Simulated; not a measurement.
# An interface of Al on Si

This session takes Si and sets out to build the interface, and read its line-up and energy.

Program: an electronic-structure code. Level of theory: DFT PBE, scalar-relativistic, plane waves, PAW. These are calculated values, not measurements.

3 further runs of the same task are left out: 3 set aside as unsound or not needed.

**1. Starting point**

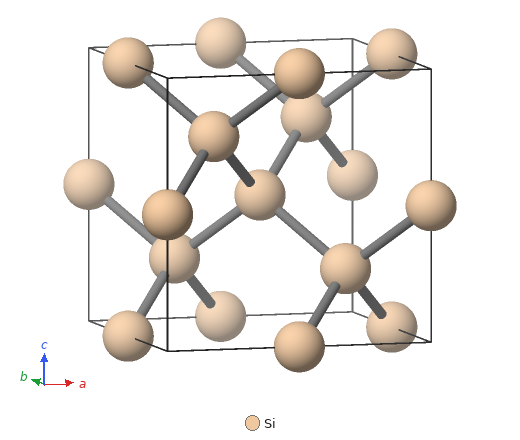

The starting structure, seen slightly off an axis (silicon light orange). The cell drawn here is the conventional one.

Coordinates:

```cif
data_structure
_symmetry_space_group_name_H-M 'Fd-3m:1'
_symmetry_Int_Tables_number 227
_cell_length_a 5.4698
_cell_length_b 5.4698
_cell_length_c 5.4698
_cell_angle_alpha 90.000
_cell_angle_beta 90.000
_cell_angle_gamma 90.000
_cell_volume 163.65
loop_
_atom_site_label
_atom_site_type_symbol
_atom_site_symmetry_multiplicity
_atom_site_Wyckoff_symbol
_atom_site_fract_x
_atom_site_fract_y
_atom_site_fract_z
_atom_site_occupancy
Si1 Si 8 a 0.50000 0.00000 0.50000 1
```

This cell was relaxed beforehand with the same method: volume 20.46 Å³/atom, gap on the mesh 0.62 eV.

**2. The interface cell**

10 atoms of Al (110) lie on 8 atoms of Si (110), with vacuum above and below. The planes that meet are Si and Al. The film is shifted by (0.5, 0.5) of the plane's vectors.

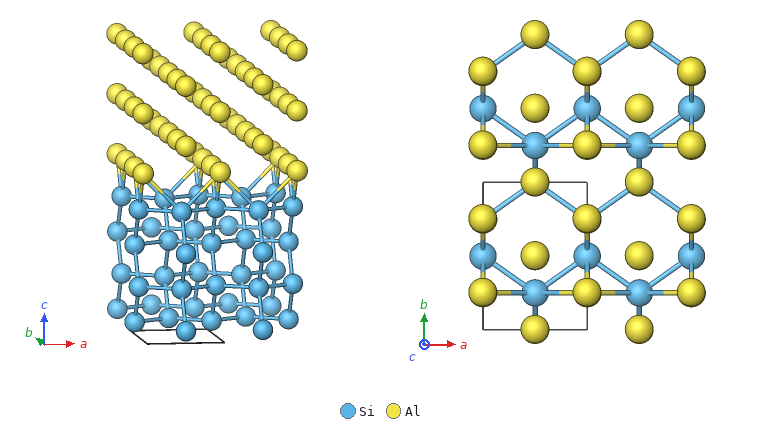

The stack as built, seen from the side (left, normal up) and from above (right); silicon blue, aluminium yellow. 2×2 surface cells are drawn, with atoms on the cell's edges repeated; the outline under the slab is one cell, and the vacuum is left out.

**3. Relaxing the stack**

Input file input.yaml:

```yaml
crystal:
  lattice:
    - [3.8677060746, 0.0, 0.0]
    - [0.0, 5.469762386, 0.0]
    - [0.0, 0.0, 28.7522004461]
  atoms:
    - { symbol: Si, position: [0.5, 0.0, 0.2608496005] }
    - { symbol: Si, position: [0.0, 0.75, 0.2608496005] }
    - { symbol: Si, position: [0.0, 0.5, 0.3281089061] }
    - { symbol: Si, position: [0.5, 0.25, 0.3281089061] }
    - { symbol: Si, position: [0.5, 0.0, 0.3953682118] }
    - { symbol: Si, position: [0.0, 0.75, 0.3953682118] }
    - { symbol: Si, position: [0.0, 0.5, 0.4626275174] }
    - { symbol: Si, position: [0.5, 0.25, 0.4626275174] }
    - { symbol: Al, position: [0.0, 0.75, 0.5304484135] }
    - { symbol: Al, position: [0.0, 0.25, 0.5304484135] }
    - { symbol: Al, position: [0.4993869778, 0.0012537812, 0.58262391] }
    - { symbol: Al, position: [0.4993869778, 0.5012537812, 0.58262391] }
    - { symbol: Al, position: [0.9987739555, 0.2525075624, 0.6347994065] }
    - { symbol: Al, position: [0.9987739555, 0.7525075624, 0.6347994065] }
    - { symbol: Al, position: [0.4981609333, 0.5037613436, 0.686974903] }
    - { symbol: Al, position: [0.4981609333, 0.0037613436, 0.686974903] }
    - { symbol: Al, position: [0.9975479111, 0.7550151248, 0.7391503995] }
    - { symbol: Al, position: [0.9975479111, 0.2550151248, 0.7391503995] }
basis:
  ecutwfc: 420
kpoints:
  mp_grid: { grid: [9, 7, 1] }
hamiltonian:
  xc: pbe
scf:
  occupations: { method: gaussian, width: 0.1 }
output:
  forces: true
  eigenvalues: true
  populations: true
  write_density: true
  write_potential: true
  elf: true
  volumetric_format: npy
relax:
  adjacent_minimum: "off"
  f_tol: 0.03
  max_steps: 70
efield:
  axis: 3
  dipole_correction: true
  ramp_width: 0.04
```

Started as:

```
$ dft run input.yaml --threads 4 --pin off --max-ram 10240MiB --backend cpu --events-out ev --progress --plain --runs-dir out
```

The log of the run:

```text
Warning: RAYON_NUM_THREADS=4 ignored (pool sized by the plan → 4); use --threads N
Engine: dft, x86_64-unknown-linux-gnu
Pseudopotentials: kind: paw
Pseudopotential: Si, paw, valence charge 4, recommended cutoff 420 eV (normal), Si.paw
Pseudopotential: Al, paw, valence charge 3, recommended cutoff 420 eV (normal), Al.paw
Functional definition: PBE
  parameter kappa = 0.804
  parameter beta = 0.06672455060314922
  exchange = pbe_x(kappa = kappa, mu = beta*pi^2/3)
  correlation = pbe_c(beta = beta)
Crystal: 18 atoms, lattice volume = 608.265 Å³
Basis set: ecut = 420 eV, 11951 PW (Γ), exchange–correlation on 54×80×400 points (8 copies of the dense FFT grid, shifted against one another)
Bands: 49, of which v1, the nominal top of the filled ones, is band 31 counted from 1 (30 counted from 0)
Symmetry: 1 space group operations
Space group: P1 (ITA 1), of the structure as read, at distance tolerance 8.5e-5 Å
k-points: 32 of 63 (time reversal used)
Non-local potential: Si, projectors of the file, l = 0: 2, l = 1: 2, l = 2: 2
Non-local potential: Al, projectors of the file, l = 0: 2, l = 1: 2, l = 2: 1
PAW form: soft (Blöchl's): semilocal exchange-correlation on the pseudo side does not see the compensation charge
PAW one-centre angular grid: Si, 110 points (default); XC on 64 Gauss nodes
PAW one-centre angular grid: Al, 110 points (default); XC on 64 Gauss nodes
Initial density: superposition of atomic densities (neutral atoms: chi_scale 0, normalization atom), corrected by the library's trained network
Initial wavefunctions: pseudopotential atomic-orbital guess
Functional: x = pbe(κ = 0.804, μ = 0.2195149727645171), c = pbe(β = 0.06672455060314922)
SCF iter   1: F=—  HF=-10456.208217 eV  |F-HF|=—  |Δ(HF+E_count)|=         —  Δρ=4.94e-3  dr2=7.42e0  ethr=1.77e-3  p=0.128 e·Å  D=3.82e-2 V/Å  ΔV_dip=-1.10 eV  dr2_dipole=5.76e0  V_vac-E_F(+/−)=3.92/5.02 eV  ⟨swp⟩=11.6  Hψ=10516  notcnv=0  defer=21
efield: sawtooth ramp at fractional position 0.9800 (placed from the atoms, in the widest stretch of the axis that holds none; the zero of the levels goes with the place), width 0.0400; the density the first Hamiltonian is built on has a dipole p = 0.128 e·Å; the dipole correction subtracts the counter field D = 3.82e-2 V/Å, which shifts the + side's vacuum level by -1.10 eV against the − side's; the planar-averaged density in the ramp window peaks in size at 3.1e-5 e/Å³
preconditioner: auto → LDOS  [metal: Δε(μ)=0.044 eV  Ē_g=6.861 eV  σ=0.100 eV  W_gap=0.24  n_scr=60 (ndim 8)  ℏωp=11.9 eV  f_vac=0.376  D(μ)=7.71/eV (n_scr^D=30)  β→1.0]
SCF iter   2: F=—  HF=-10456.122272 eV  |F-HF|=—  |Δ(HF+E_count)|=   8.59e-2  Δρ=1.30e-3  dr2=2.67e-1  ethr=1.77e-3  p=0.107 e·Å  D=3.18e-2 V/Å  ΔV_dip=-0.91 eV  dr2_dipole=1.74e-1  V_vac-E_F(+/−)=3.95/4.86 eV  ⟨swp⟩=1.0  Hψ=1824  notcnv=0  defer=34
SCF iter   3: F=—  HF=-10456.116981 eV  |F-HF|=—  |Δ(HF+E_count)|=   5.29e-3  Δρ=3.85e-4  dr2=5.86e-3  ethr=4.30e-4  p=0.110 e·Å  D=3.26e-2 V/Å  ΔV_dip=-0.94 eV  dr2_dipole=2.85e-3  V_vac-E_F(+/−)=3.96/4.90 eV  ⟨swp⟩=1.0  Hψ=1253  notcnv=0  defer=98
SCF iter   4: F=—  HF=-10456.117095 eV  |F-HF|=—  |Δ(HF+E_count)|=   1.14e-4  Δρ=1.48e-4  dr2=1.13e-3  ethr=9.45e-6  p=0.109 e·Å  D=3.25e-2 V/Å  ΔV_dip=-0.93 eV  dr2_dipole=5.21e-4  V_vac-E_F(+/−)=3.96/4.89 eV  ⟨swp⟩=2.6  Hψ=2230  notcnv=0  defer=98
SCF iter   5: F=—  HF=-10456.117099 eV  |F-HF|=—  |Δ(HF+E_count)|=   4.31e-6  Δρ=4.83e-5  dr2=5.17e-5  ethr=1.82e-6  p=0.109 e·Å  D=3.25e-2 V/Å  ΔV_dip=-0.94 eV  dr2_dipole=1.33e-5  V_vac-E_F(+/−)=3.95/4.89 eV  ⟨swp⟩=1.3  Hψ=1370  notcnv=0  defer=95
SCF iter   6: F=-10456.117098 eV  HF=-10456.117100 eV  |F-HF|=2.28e-6  |Δ(HF+E_count)|=   1.35e-6  Δρ=1.46e-5  dr2=3.21e-6  ethr=3.63e-8  p=0.109 e·Å  D=3.25e-2 V/Å  ΔV_dip=-0.93 eV  dr2_dipole=1.02e-6  V_vac-E_F(+/−)=3.95/4.89 eV  ⟨swp⟩=31.7  Hψ=20932  notcnv=0
SCF 1 converged in 6 iterations: F = -10456.117098 eV  dr2 = 3.21e-6
relax step   1: F+E_penalty+E_count = -10456.11709816 eV  Δ(F+E_penalty+E_count) = +0.000e0 eV  max|allowed force component| = 2.059e0 eV/Å  Δτ_max = 0.0000 Å  (6 SCF iters, dr2 threshold 2.25e-5 eV, accepted)
[... from here on, the SCF cycles and remarks between the steps are left out ...]
relax step   2: F+E_penalty+E_count = -10456.46720825 eV  Δ(F+E_penalty+E_count) = -3.501e-1 eV  max|allowed force component| = 8.667e-1 eV/Å  Δτ_max = 0.1197 Å  (6 SCF iters, dr2 threshold 1.00e-4 eV, accepted)
relax step   3: F+E_penalty+E_count = -10456.62512072 eV  Δ(F+E_penalty+E_count) = -1.579e-1 eV  max|allowed force component| = 1.399e-1 eV/Å  Δτ_max = 0.1945 Å  (6 SCF iters, dr2 threshold 4.69e-5 eV, accepted)
relax step   4: F+E_penalty+E_count = -10456.62221682 eV  Δ(F+E_penalty+E_count) = +2.904e-3 eV  max|allowed force component| = 3.392e-1 eV/Å  Δτ_max = 0.1399 Å  (7 SCF iters, dr2 threshold 1.22e-6 eV, rejected (line search))
relax step   5: F+E_penalty+E_count = -10456.64490358 eV  Δ(F+E_penalty+E_count) = -1.978e-2 eV  max|allowed force component| = 9.841e-2 eV/Å  Δτ_max = 0.0677 Å  (7 SCF iters, accepted)
relax step   6: F+E_penalty+E_count = -10456.67485826 eV  Δ(F+E_penalty+E_count) = -2.995e-2 eV  max|allowed force component| = 3.570e-1 eV/Å  Δτ_max = 0.0969 Å  (9 SCF iters, accepted)
relax step   7: F+E_penalty+E_count = -10456.78010284 eV  Δ(F+E_penalty+E_count) = -1.052e-1 eV  max|allowed force component| = 5.854e-1 eV/Å  Δτ_max = 0.1462 Å  (5 SCF iters, dr2 threshold 6.30e-5 eV, accepted)
relax step   8: F+E_penalty+E_count = -10456.90128035 eV  Δ(F+E_penalty+E_count) = -1.212e-1 eV  max|allowed force component| = 3.639e-1 eV/Å  Δτ_max = 0.1949 Å  (5 SCF iters, dr2 threshold 1.00e-4 eV, accepted)
relax step   9: F+E_penalty+E_count = -10456.90227131 eV  Δ(F+E_penalty+E_count) = -9.910e-4 eV  max|allowed force component| = 4.460e-1 eV/Å  Δτ_max = 0.1538 Å  (5 SCF iters, dr2 threshold 5.12e-5 eV, accepted)
relax step  10: F+E_penalty+E_count = -10456.82392840 eV  Δ(F+E_penalty+E_count) = +7.834e-2 eV  max|allowed force component| = 5.096e-1 eV/Å  Δτ_max = 0.2000 Å  (5 SCF iters, dr2 threshold 7.69e-5 eV, rejected (line search))
relax step  11: F+E_penalty+E_count = -10456.92753307 eV  Δ(F+E_penalty+E_count) = -2.526e-2 eV  max|allowed force component| = 9.837e-2 eV/Å  Δτ_max = 0.0811 Å  (8 SCF iters, accepted)
relax step  12: F+E_penalty+E_count = -10456.92912943 eV  Δ(F+E_penalty+E_count) = -1.596e-3 eV  max|allowed force component| = 1.454e-2 eV/Å  Δτ_max = 0.0358 Å  (6 SCF iters, accepted)
WARN: The output density's exchange-correlation potential varies sharply where the density is thin. Do not read a vacuum level from v_tot or v_xc, or from such a field of the output density. On a cell that repeats whose density bears no net charge and no dipole along the vacuum's axis use v_es (v_loc + v_h of the components); under efield.dipole_correction with no amplitude use v_es + v_field, which holds any external_charges[].barrier, or the levels of the report's work_function block, which leave it out; under a non-zero efield.amplitude the vacuum is tilted and has no level; on a cell that repeats and bears such a dipole with no correction it is tilted too, and efield.dipole_correction with no amplitude gives each side of its ramp a level where efield: is served; in a cell that repeats whose density bears a net charge (total_charge, or a fill off its count) it is curved and has none; of a slab under crystal.periodic whose density bears no net charge use v_es, which has a level on each side, short of where the two are joined; of another it falls or rises all the way out and has none; of a slab beside external_charges read slab_vacuum_level instead, which it has where they leave it neutral. The grid or the basis barely resolves most such structure, and the values can differ between equally converged runs; as a rule a tighter scf.convergence.dr2_threshold does not remove it. Where the density itself ripples (under the LDA too) a higher basis.ecutwfc lessens it. The files hold the spikes' plane waves up to the density's cutoff. Files: v_tot_of_output_density and the like, and their columns of v_z.tsv (output.write_potential); v_xc_of_output_density and the like, and their columns of v_comp_z.tsv (output.write_potential_components). Measured: with its Gaussian average of σ = 0.25 Å subtracted twice, the exchange-correlation potential is over 0.1 eV at 57 of the grid points where the equally averaged density (valence and model cores) is under 1e-3 e/Å³, and 0.195 eV at the most among them, at an averaged density of 2.4e-8 e/Å³. The input density's (outcome.potential() and, of a run that writes arrays, v_tot and v_xc) is over 0.1 eV, so measured, at 46 points of its own thin density, 0.182 eV at the most. See output.write_potential in the manual, Limitations
SCF converged after 6 iterations
Free energy (F): -10456.929129 eV
Harris-Foulkes:  -10456.929129 eV  (|F-HF|=5.92e-9)
Internal energy: -10456.889245 eV  (E = F + TS)
E sigma→0 (E₀):  -10456.909187 eV
Entropy (-TS):   -0.039885 eV (-2.216 meV/atom)
Fermi energy:    1.716267 eV
Dipole field:    D = 0.035690 V/Å  (p = 0.119970 e·Å, saw-weighted, corrected)
Work function:   Φ+ = 3.9477 eV   Φ− = 4.9738 eV
Levels:          The Fermi level and band energies are counted from a zero that moves with the ramp; work functions are not
--- Per-component energies (eV) ---
  E_band       = -176.286530
  E_kinetic    = 541.913302
  E_local      = -16396.658445  (includes V_loc(G=0)·N_el)
  E_nonlocal   = 313.337399
  E_hartree    = 8038.252745
  E_xc         = -833.506584
  E_vxc        = -655.994429  (∫ρ·V_xc dr)
  E_paw        = -8774.997984  (= ΣΔE_a)
  E_vpaw       = -55.796896  (= ΣTr[D̂ρ^β])
  E_aug_tail   = 0.000031  (compensation charges beyond the density's cutoff)
  E_efield     = 0.002141  (sawtooth field / dipole correction)
  E_vefield    = 0.413383  (∫n·V_field dr)
  E_ewald      = 6654.768149
  E_smearing   = -0.039885  (= −TS)
  E_closure    = -0.000000  (closes the sum)
  Σ components = -10456.929129   (vs F -10456.929129, Δ=0.00e0)
--- Forces (eV/Å), atoms counted from 1 ---
  atom   1  Si     0.00000580    -0.00597288    -0.01357994
  atom   2  Si    -0.00000492    -0.00990403    -0.01013804
  atom   3  Si    -0.00000813     0.01099507     0.00804628
  atom   4  Si     0.00000382    -0.00524245     0.00694497
  atom   5  Si     0.00000326     0.01453828     0.00542166
  atom   6  Si     0.00001655    -0.00553938    -0.00376143
  atom   7  Si     0.00003704    -0.00900208    -0.00099307
  atom   8  Si     0.00002497    -0.00051850     0.01136932
  atom   9  Al    -0.00010191     0.00712295     0.00906621
  atom  10  Al    -0.00004553     0.00922206    -0.01006197
  atom  11  Al     0.00000748    -0.00003231    -0.00156444
  atom  12  Al    -0.00002587    -0.00237231     0.00130009
  atom  13  Al    -0.00004656    -0.00458163    -0.00240058
  atom  14  Al    -0.00001142     0.00040001    -0.00088751
  atom  15  Al    -0.00002202    -0.00092406     0.00169458
  atom  16  Al    -0.00002987     0.00275250     0.00395190
  atom  17  Al     0.00009352     0.00221723    -0.00074746
  atom  18  Al     0.00010335    -0.00319743    -0.00369072
  max |Σ_I F_I| component: 3.90e-5 eV/Å
--- Band table (eV; the first three rows and the last of 32) ---
  k-point 0: bands = ["-9.9287", "-9.2609", "-8.9042", "-7.7770", "-7.1298", "-6.2960", "-5.6859", "-4.9441", "-4.5326", "-4.3055", "-4.2667", "-3.0375", "-2.9473", "-2.5684", "-2.1979", "-1.8522", "-1.3995", "-1.0224", "-0.9865", "-0.4463", "-0.3231", "-0.1996", "-0.1742", "0.3063", "0.6687", "0.9952", "1.2712", "1.3260", "1.5285", "1.6118", "2.2141", "2.2568", "2.5704", "2.7886", "3.3099", "3.4604", "3.6449", "3.8464", "4.0591", "4.1183", "4.1798", "4.3758", "4.5389", "4.7183", "4.9424", "5.2033", "5.2856", "5.7518", "5.8281"]
[... 3 lines left out ...]
--- Relaxed structure (12 steps of the walk, 10 accepted, 0 SCFs on fresh bases) ---
  F+E_penalty+E_count = -10456.92912943 eV   max|allowed force component| = 1.454e-2 eV/Å
  atoms:
    - { symbol: Si, position: [0.49929521253938547, 0.08063023731327819, 0.2512220041374654] }
    - { symbol: Si, position: [-0.000704701857945577, 0.8799999487352251, 0.27704318606549044] }
    - { symbol: Si, position: [-0.0007031138721422648, 0.5394095678877634, 0.32453380377335644] }
    - { symbol: Si, position: [0.4992967592730699, 0.2940762280856118, 0.32326216900890303] }
    - { symbol: Si, position: [0.4992947746927145, 0.05210494849683513, 0.39209813987604564] }
    - { symbol: Si, position: [-0.0007058626477887126, 0.8058006943736544, 0.3896338993771699] }
    - { symbol: Si, position: [-0.0007004801915761434, 0.5486404007166533, 0.45613131000776397] }
    - { symbol: Si, position: [0.49930116861834156, 0.2852257957793942, 0.46169267864598695] }
    - { symbol: Al, position: [-0.0006523583142825215, 0.7176328348608491, 0.5363611203183233] }
    - { symbol: Al, position: [-0.000649342359517547, 0.20729744433585637, 0.528820070599193] }
    - { symbol: Al, position: [0.4993437835125556, -0.04285198528465704, 0.5860235178811803] }
    - { symbol: Al, position: [0.4993449663280897, 0.45038426901793166, 0.5857051066316606] }
    - { symbol: Al, position: [0.9993383319538012, 0.2022480664630687, 0.6380683381006441] }
    - { symbol: Al, position: [0.9993367385420088, 0.7021415602480274, 0.6373178611044373] }
    - { symbol: Al, position: [0.4993299994970004, 0.4493492799131801, 0.6885151656124656] }
    - { symbol: Al, position: [0.49933006104381605, -0.04739112059737584, 0.6886689922746931] }
    - { symbol: Al, position: [0.9993220027771585, 0.7003937375715804, 0.7380851239172745] }
    - { symbol: Al, position: [0.9993216158653121, 0.19998371608312282, 0.7387200492679444] }
--- Löwdin populations: 18 sites ---
  site symbol       q [e]
     0     Si      4.0827
     1     Si      3.8156
     2     Si      3.9666
     3     Si      3.9215
     4     Si      3.9598
     5     Si      3.9569
     6     Si      3.9775
     7     Si      4.0347
     8     Al      2.9612
     9     Al      2.8758
    10     Al      2.9634
    11     Al      2.9724
    12     Al      2.9662
    13     Al      2.9506
    14     Al      2.9529
    15     Al      2.9601
    16     Al      2.9212
    17     Al      2.9270
  spilling = 0.013447 (of n_electrons = 62.000000)
```

It took 3.7 min on 4 threads of Intel Xeon 6975P-C (Granite Rapids), shared host; peak memory 1.6 GiB.

Relaxation path:

```
step  energy from step 1 (eV/cell)  largest force component (eV/Å)
   1                        0.0000                          2.0593
   2                       -0.3501                          0.8667
   3                       -0.5080                          0.1399
   4                       -0.5051                          0.3392
   5                       -0.5278                          0.0984
   6                       -0.5578                          0.3570
   7                       -0.6630                          0.5854
   8                       -0.7842                          0.3639
   9                       -0.7852                          0.4460
  10                       -0.7068                          0.5096
  11                       -0.8104                          0.0984
  12                       -0.8120                          0.0145
```

Step 1 is the start. Steps 4, 10 were tried and not accepted.

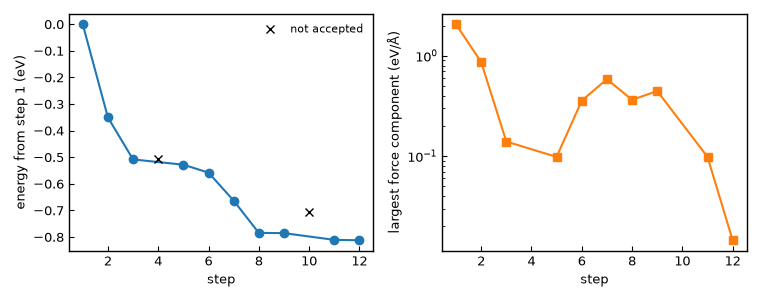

Energy and largest force along the relaxation.

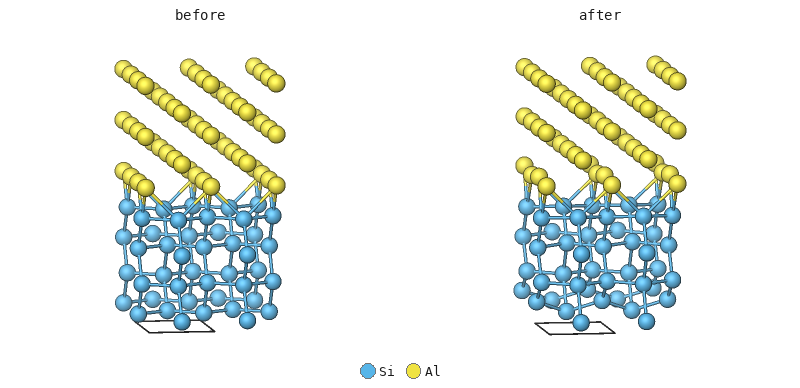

Before and after, at one scale.

A dipole layer in the vacuum cancels the field that periodic copies would set up if the slab's two faces differ.

From the log: work function 3.95 eV (top face), 4.97 eV (bottom face); dipole along +c 0.120 e·Å per cell.

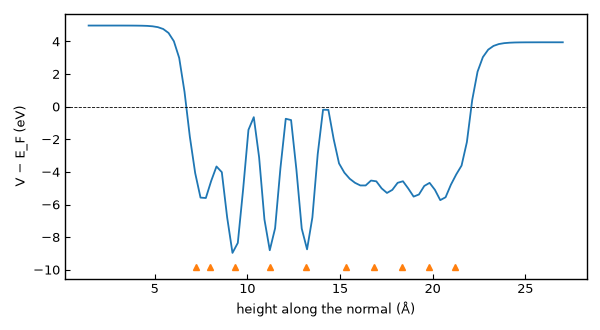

Plane-averaged electrostatic potential energy of an electron across the slab, counted from the Fermi level; triangles mark the atomic planes. The flat parts are the vacuum levels.

By site:

```csv
atom,Löwdin electrons
Si1,4.08
Si2,3.82
Si3,3.97
Si4,3.92
Si5,3.96
Si6,3.96
Si7,3.98
Si8,4.03
Al9,2.96
Al10,2.88
Al11,2.96
Al12,2.97
Al13,2.97
Al14,2.95
Al15,2.95
Al16,2.96
Al17,2.92
Al18,2.93
```

The Löwdin counts miss 0.83 of the 62 electrons, which the atomic orbitals do not span, so they are no charges.

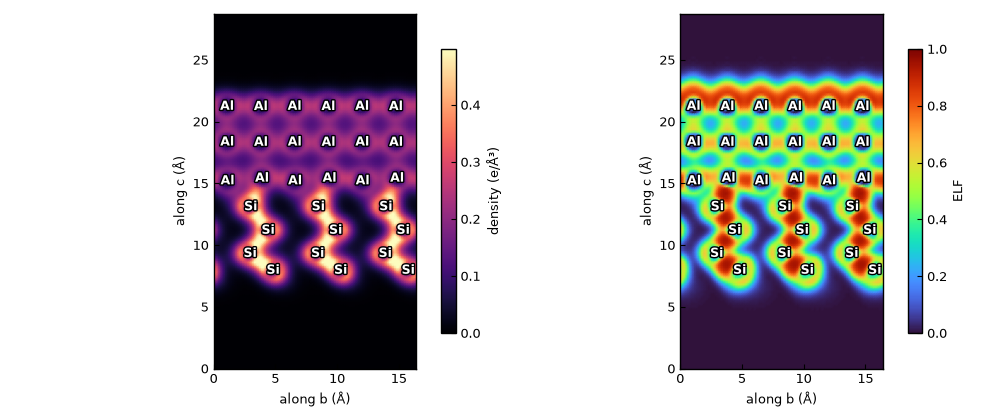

Density (left) and ELF (right) in a lattice plane of the grid's cell (edges 5.47 and 28.75 Å, at 0.999 of the third edge), which holds Si and Al. Only atoms in the plane are labelled; the density scale stops at 0.50 e/Å³. Both are smooth fields of the valence electrons: close to the nuclei they are not physical.

Maxima of ELF outside the ion cores: 0.97 beside Si, off the lines to its neighbours, 1.2 Å from Si; 0.95 on the Si–Si line, 1.1 Å from Si; 0.95 on the Al–Si line, 1.3 Å from Al.

[end of part 1 of 2]
